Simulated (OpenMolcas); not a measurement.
## Multiconfigurational calculation for Co³⁺

- system: Co³⁺, among 5 point charges of −1.6 e at 1.76 Å, square pyramid (C4v), axial distortion 1.19, whose field is part of the energies.
- method: state-averaged SS-CASPT2, IPEA shift 0.25, imaginary shift 0.1 hartree, closed shells 3s 3p correlated, active space 6 electrons in the shell 3d, basis ANO-RCC-VTZP, DKH2 scalar Hamiltonian, spin-orbit coupling by RASSI with atomic mean-field integrals (OpenMolcas)

### Input
```
&GATEWAY
Coord
1

Co 0.0 0.0 0.0
Basis=ANO-RCC-VTZP
Group=NoSym
NoMove
AngMom=0.0 0.0 0.0
AMFI
XField
5 Angstrom 0
1.760000 0.000000 0.000000 -1.600000
0.000000 1.760000 0.000000 -1.600000
-1.760000 0.000000 0.000000 -1.600000
0.000000 -1.760000 0.000000 -1.600000
0.000000 0.000000 2.094400 -1.600000
&SEWARD
&RASSCF
FileOrb=start.orb
Symmetry=1
Spin=5
nActEl=6 0 0
Inactive=9
Ras2=5
CIRoot=5 5 1
SDav=5
CIMx=300
Iter=120 100
PrWF=0.3
OrbListing=Nothing
MaxOrb=0
>>> COPY $Project.JobIph JOB001
&RASSCF
FileOrb=start.orb
Symmetry=1
Spin=3
nActEl=6 0 0
Inactive=9
Ras2=5
CIRoot=45 45 1
SDav=45
CIMx=300
Iter=120 100
PrWF=0.3
OrbListing=Nothing
MaxOrb=0
>>> COPY $Project.JobIph JOB002
&RASSCF
FileOrb=start.orb
Symmetry=1
Spin=1
nActEl=6 0 0
Inactive=9
Ras2=5
CIRoot=50 50 1
SDav=50
CIMx=300
Iter=120 100
PrWF=0.3
OrbListing=Nothing
MaxOrb=0
>>> COPY $Project.JobIph JOB003
&RASSI
NrOfJobIphs=3 5 45 50
1 2 3 4 5
1 2 3 4 5 6 7 8 9 10 11 12 13 14 15 16 17 18 19 20 21 22 23 24 25 26 27
28 29 30 31 32 33 34 35 36 37 38 39 40 41 42 43 44 45
1 2 3 4 5 6 7 8 9 10 11 12 13 14 15 16 17 18 19 20 21 22 23 24 25 26 27
28 29 30 31 32 33 34 35 36 37 38 39 40 41 42 43 44 45 46 47 48 49 50
IphNames
JOB001
JOB002
JOB003
EJob
SpinOrbit
DIPRint=1.0
SOCoupling=1000.0
Subsets=2
Property=9
'ANGMOM' 1 'ANGMOM' 2 'ANGMOM' 3 'MLTPL  1' 1 'MLTPL  1' 2 'MLTPL  1' 3
'AMFI' 1 'AMFI' 2 'AMFI' 3
SOProperty=3
'ANGMOM' 1 'ANGMOM' 2 'ANGMOM' 3
>>> COPY JOB001 $Project.JobIph
&CASPT2
Multistate=5 1 2 3 4 5
NoMult
Frozen=5
IPEA=0.25
Imaginary=0.1
MaxIter=60
WThr=0.0 0.3 0.05
PrWF=0.5
NoMix
>>> COPY JOB002 $Project.JobIph
&CASPT2
Multistate=45 1 2 3 4 5 6 7 8 9 10 11 12 13 14 15 16 17 18 19 20 21 22
23 24 25 26 27 28 29 30 31 32 33 34 35 36 37 38 39 40 41 42 43 44 45
NoMult
Frozen=5
IPEA=0.25
Imaginary=0.1
MaxIter=60
WThr=0.0 0.3 0.05
PrWF=0.5
NoMix
>>> COPY JOB003 $Project.JobIph
&CASPT2
Multistate=50 1 2 3 4 5 6 7 8 9 10 11 12 13 14 15 16 17 18 19 20 21 22
23 24 25 26 27 28 29 30 31 32 33 34 35 36 37 38 39 40 41 42 43 44 45 46
47 48 49 50
NoMult
Frozen=5
IPEA=0.25
Imaginary=0.1
MaxIter=60
WThr=0.0 0.3 0.05
PrWF=0.5
NoMix
```

The file start.orb holds starting orbitals from an earlier step. A driver script formed the levels outside the program, from RASSI's spin-orbit matrix and the CASPT2 energies (for multi-state variants, the effective Hamiltonian), averaged over the components of each term or state. The log and the time are those of the CASPT2 step.

Hardware: 1 CPU thread, shared host.

Run as:
```bash
OMP_NUM_THREADS=1 MOLCAS_MEM=1689 MOLCAS_PROJECT=a pymolcas a.inp > a.log  # once for each step of the input, in one work folder
```

### Output (extracts)
```
--- CASPT2 ---
Orbital specifications:
      -----------------------

      Symmetry species                           1
                                                 a
      Frozen orbitals                            5
      Inactive orbitals                          4
      Active orbitals                            5
      Secondary orbitals                        45
      Deleted orbitals                           0
      Number of basis functions                 59
Type of calculation                        SS-CASPT2
      Fock operator                              state-specific
      IPEA shift                                 0.25
      Real shift                                 0.00
      Imaginary shift                            0.10
      The input orbitals will be transformed to quasi-canonical
Reference energy:       -1396.8725036780
      E2 (Non-variational):      -0.4117637484
      Shift correction:          -0.0000945188
      E2 (Variational):          -0.4118582672
      Total energy:           -1397.2843619452
      Residual norm:              0.0000003819
      Reference weight:           0.95133
      Contributions to the CASPT2 correlation energy
      Active & Virtual Only:         -0.1217420397
      One Inactive Excited:          -0.1992580151
      Two Inactive Excited:          -0.0907636936
Reference energy:       -1396.8679141140
      E2 (Non-variational):      -0.4109285692
      Shift correction:          -0.0001119244
      E2 (Variational):          -0.4110404935
      Total energy:           -1397.2789546075
      Residual norm:              0.0000007081
      Reference weight:           0.95127
      Contributions to the CASPT2 correlation energy
      Active & Virtual Only:         -0.1208231843
      One Inactive Excited:          -0.1992280341
      Two Inactive Excited:          -0.0908773508
::    CASPT2 Root  1     Total energy:  -1397.28436195
::    CASPT2 Root  2     Total energy:  -1397.27895461
::    CASPT2 Root  3     Total energy:  -1397.27895437
::    CASPT2 Root  4     Total energy:  -1397.24887796
::    CASPT2 Root  5     Total energy:  -1397.22308926
--- CASPT2 ---
Orbital specifications:
      -----------------------

      Symmetry species                           1
                                                 a
      Frozen orbitals                            5
      Inactive orbitals                          4
      Active orbitals                            5
      Secondary orbitals                        45
      Deleted orbitals                           0
      Number of basis functions                 59
Type of calculation                        SS-CASPT2
      Fock operator                              state-specific
      IPEA shift                                 0.25
      Real shift                                 0.00
      Imaginary shift                            0.10
      The input orbitals will be transformed to quasi-canonical
Reference energy:       -1396.7591898222
      E2 (Non-variational):      -0.4177866765
      Shift correction:          -0.0001362067
      E2 (Variational):          -0.4179228832
      Total energy:           -1397.1771127054
      Residual norm:              0.0000004906
      Reference weight:           0.95104
      Contributions to the CASPT2 correlation energy
      Active & Virtual Only:         -0.1238180020
      One Inactive Excited:          -0.2042000772
      Two Inactive Excited:          -0.0897685972
Reference energy:       -1396.7591898222
      E2 (Non-variational):      -0.4177866691
      Shift correction:          -0.0001362066
      E2 (Variational):          -0.4179228757
      Total energy:           -1397.1771126979
      Residual norm:              0.0000004906
      Reference weight:           0.95104
      Contributions to the CASPT2 correlation energy
      Active & Virtual Only:         -0.1238179945
      One Inactive Excited:          -0.2042000755
      Two Inactive Excited:          -0.0897685991
::    CASPT2 Root  1     Total energy:  -1397.17711271
::    CASPT2 Root  2     Total energy:  -1397.17711270
::    CASPT2 Root  3     Total energy:  -1397.17623331
::    CASPT2 Root  4     Total energy:  -1397.17721930
::    CASPT2 Root  5     Total energy:  -1397.17179334
::    CASPT2 Root  6     Total energy:  -1397.17179334
::    CASPT2 Root  7     Total energy:  -1397.16745696
::    CASPT2 Root  8     Total energy:  -1397.16566002
::    CASPT2 Root  9     Total energy:  -1397.16013152
::    CASPT2 Root 10     Total energy:  -1397.16262854
::    CASPT2 Root 11     Total energy:  -1397.16262854
::    CASPT2 Root 12     Total energy:  -1397.16063859
::    CASPT2 Root 13     Total energy:  -1397.16153578
::    CASPT2 Root 14     Total energy:  -1397.16153578
::    CASPT2 Root 15     Total energy:  -1397.15898181
::    CASPT2 Root 16     Total energy:  -1397.15293745
::    CASPT2 Root 17     Total energy:  -1397.15293745
::    CASPT2 Root 18     Total energy:  -1397.15457033
::    CASPT2 Root 19     Total energy:  -1397.14221255
::    CASPT2 Root 20     Total energy:  -1397.14221255
::    CASPT2 Root 21     Total energy:  -1397.14141023
::    CASPT2 Root 22     Total energy:  -1397.13573526
::    CASPT2 Root 23     Total energy:  -1397.13131087
::    CASPT2 Root 24     Total energy:  -1397.13131089
::    CASPT2 Root 25     Total energy:  -1397.13029685
::    CASPT2 Root 26     Total energy:  -1397.11892438
::    CASPT2 Root 27     Total energy:  -1397.11312514
::    CASPT2 Root 28     Total energy:  -1397.11312514
::    CASPT2 Root 29     Total energy:  -1397.11310247
::    CASPT2 Root 30     Total energy:  -1397.10976603
--- CASPT2 ---
Orbital specifications:
      -----------------------

      Symmetry species                           1
                                                 a
      Frozen orbitals                            5
      Inactive orbitals                          4
      Active orbitals                            5
      Secondary orbitals                        45
      Deleted orbitals                           0
      Number of basis functions                 59
Type of calculation                        SS-CASPT2
      Fock operator                              state-specific
      IPEA shift                                 0.25
      Real shift                                 0.00
      Imaginary shift                            0.10
      The input orbitals will be transformed to quasi-canonical
Reference energy:       -1396.7035192143
      E2 (Non-variational):      -0.4234871840
      Shift correction:          -0.0001017301
      E2 (Variational):          -0.4235889142
      Total energy:           -1397.1271081284
      Residual norm:              0.0000007228
      Reference weight:           0.94968
      Contributions to the CASPT2 correlation energy
      Active & Virtual Only:         -0.1262286437
      One Inactive Excited:          -0.2115690427
      Two Inactive Excited:          -0.0856894976
Reference energy:       -1396.7025363742
      E2 (Non-variational):      -0.4156156220
      Shift correction:          -0.0000800082
      E2 (Variational):          -0.4156956301
      Total energy:           -1397.1182320044
      Residual norm:              0.0000004915
      Reference weight:           0.95302
      Contributions to the CASPT2 correlation energy
      Active & Virtual Only:         -0.1232606088
      One Inactive Excited:          -0.2026055953
      Two Inactive Excited:          -0.0897494179
::    CASPT2 Root  1     Total energy:  -1397.12710813
::    CASPT2 Root  2     Total energy:  -1397.11823200
::    CASPT2 Root  3     Total energy:  -1397.12653516
::    CASPT2 Root  4     Total energy:  -1397.12378814
::    CASPT2 Root  5     Total energy:  -1397.12378814
::    CASPT2 Root  6     Total energy:  -1397.10719071
::    CASPT2 Root  7     Total energy:  -1397.11322974
::    CASPT2 Root  8     Total energy:  -1397.11322974
::    CASPT2 Root  9     Total energy:  -1397.11457345
::    CASPT2 Root 10     Total energy:  -1397.11015942
::    CASPT2 Root 11     Total energy:  -1397.11216581
::    CASPT2 Root 12     Total energy:  -1397.11056729
::    CASPT2 Root 13     Total energy:  -1397.11056729
::    CASPT2 Root 14     Total energy:  -1397.10152254
::    CASPT2 Root 15     Total energy:  -1397.09721689
::    CASPT2 Root 16     Total energy:  -1397.09409999
::    CASPT2 Root 17     Total energy:  -1397.09409999
::    CASPT2 Root 18     Total energy:  -1397.09117622
::    CASPT2 Root 19     Total energy:  -1397.07644193
::    CASPT2 Root 20     Total energy:  -1397.08167114
::    CASPT2 Root 21     Total energy:  -1397.07857014
::    CASPT2 Root 22     Total energy:  -1397.07857013
::    CASPT2 Root 23     Total energy:  -1397.09756411
::    CASPT2 Root 24     Total energy:  -1397.07869357
::    CASPT2 Root 25     Total energy:  -1397.07845840
::    CASPT2 Root 26     Total energy:  -1397.07069508
::    CASPT2 Root 27     Total energy:  -1397.07069508
::    CASPT2 Root 28     Total energy:  -1397.06134343
::    CASPT2 Root 29     Total energy:  -1397.06134343
::    CASPT2 Root 30     Total energy:  -1397.03906290
```

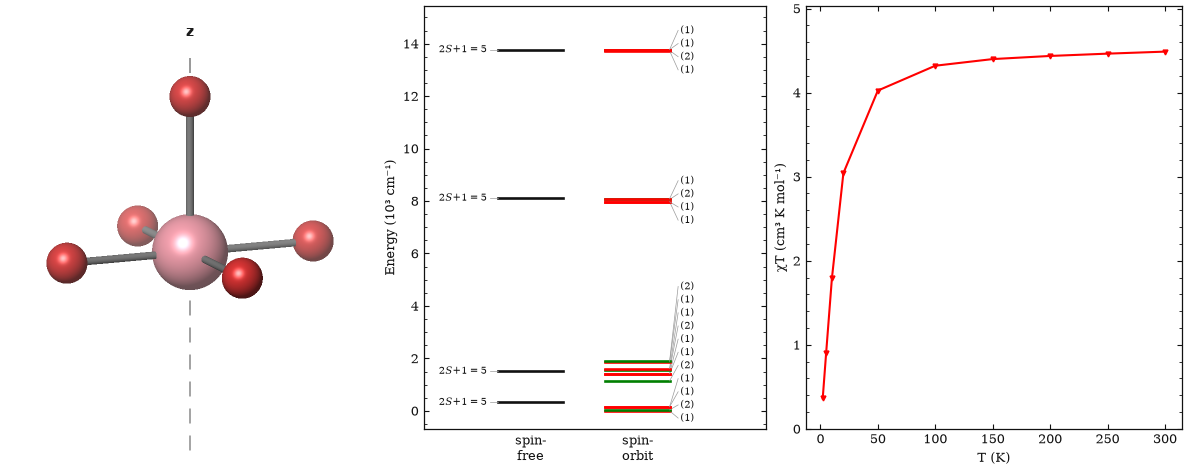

Figure 1. Co³⁺ (3d⁶) among 5 point charges of −1.6 e at 1.76 Å, arranged as: square pyramid (C4v), axial distortion 1.19, with its levels and susceptibility. Labels give the representation in O, Td, D4 or D3 as the site allows (double group for half-integer spin) where it could be assigned and, in brackets, the degeneracy; spin-free states, where drawn, share the zero of the spin-orbit levels. Powder susceptibility by Van Vleck's formula. The ground level is non-degenerate, 100 % from states of spin multiplicity 5. The next level lies at 36 cm⁻¹. χT is 0.363 cm³ K mol⁻¹ at 2 K and 4.49 at 300 K, an effective moment of 5.99 μB.

### Results in brief

| quantity | value |
| --- | --- |
| outcome | converged |
| energy of the lowest spin-free term | −1397.28436 hartree |
| energy of the lowest spin-orbit level | −1397.28583 hartree |
| CASPT2 correlation energy | −0.4119 hartree |
| largest spread among components of a term | 0.1 cm⁻¹ |
| lowest reference weight | 0.940 |
| wall time | 24 s |

### Remarks

Caveats: point charges lack covalency, field too small at true ligand charges; small active space favours high spin, ground spin may be wrong.
